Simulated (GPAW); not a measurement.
# Rb: how losses change with momentum transfer

Rb (space group Im3̄m, No. 229), with a = 5.605 Å. GPAW computed the loss function with PBE in the random-phase approximation, with local fields, on 11 × 11 × 11 k-points and with Lorentzian lines of 0.30 eV full width. Each curve belongs to one momentum that the fast electron hands over, and is widened by a Gaussian of 0.8 eV, much as a spectrometer would do.

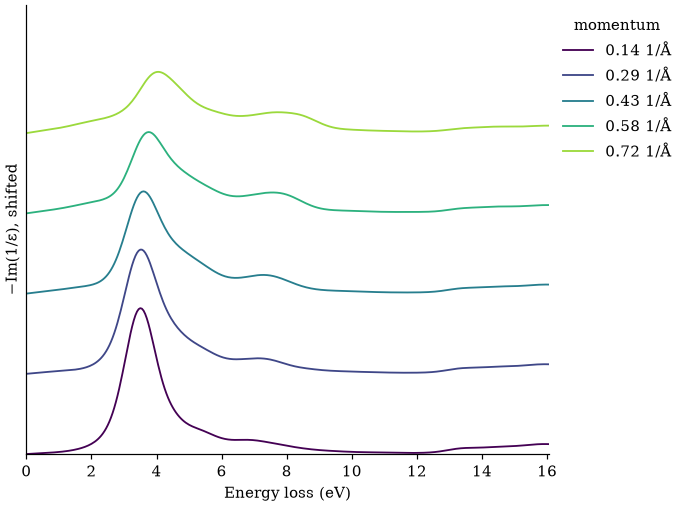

```
momentum (1/Å)  highest point (eV)  its height
          0.14                 3.5        2.48
          0.29                 3.5        2.11
          0.43                 3.6        1.73
          0.58                 3.8        1.38
          0.72                 4.0        1.04
```

The highest point moves up with momentum, from 3.5 to 4.0 eV. Its height falls with each step. The momentum points along a face diagonal of the cube.

Measured cost of this study's runs, whether or not they are used above (GPAW, PBE, Rb, 1 atom, cutoff 500 eV), all on 1 thread of Arm Neoverse V1, shared host:

| run | k-mesh | local-field cutoff | wall time |
| --- | --- | --- | --- |
| SCF | 6×6×6 | – | 4.8 s |
| states at fixed density | 11×11×11 | – | 6.3 min |
| loss spectrum | 11×11×11 | 50 eV | 5.6 min |

Each time is that of one step. Some steps read the files of earlier runs, which need not all be listed here.
